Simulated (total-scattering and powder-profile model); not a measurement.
# TiBrO: G(r) from the crystal structure

TiBrO, orthorhombic, space group Pmmn (No. 59), with a = 3.487 Å, b = 3.787 Å and c = 8.529 Å. Total scattering of X-rays by this structure would give the G(r) below, computed and cut at Q = 24 Å⁻¹.

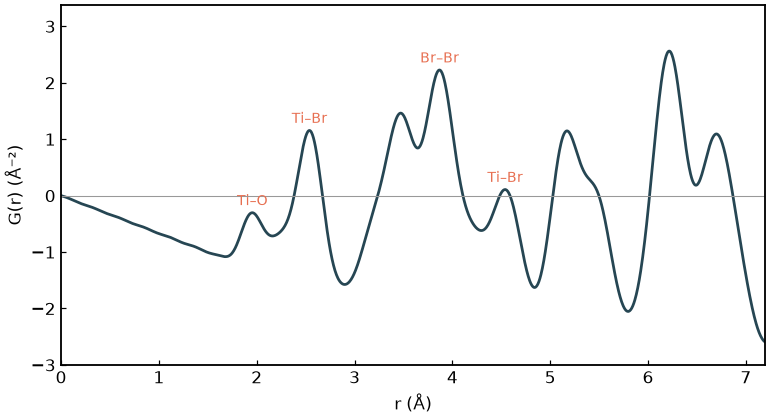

Ti–O pairs make the first peak, at 1.95 Å. In the structure Ti has two O neighbours at 1.95 Å. Ti–O pairs at 2.24 Å lie under the same peak or beside it. Next come Ti–Br pairs at 2.54 Å. Below the first distance there are no pairs, so G(r) falls along −4πρ₀r, here with ρ₀ = 0.053 atoms/Å³; the ripples on that line and between the peaks come from the cut at Q = 24 Å⁻¹. With X-rays a pair counts by the product of its electrons: Br–Br weighs 19 times as much as O–O.

| pair | distance (Å) | neighbours per first atom |
| --- | --- | --- |
| Ti–O | 1.95 | 2 |
| Ti–O | 2.24 | 2 |
| Ti–Br | 2.54 | 2 |
| O–O | 2.74 | 4 |
| Ti–Ti | 3.19 | 4 |
| Br–O | 3.27 | 1 |
| Br–O | 3.47 | 4 |
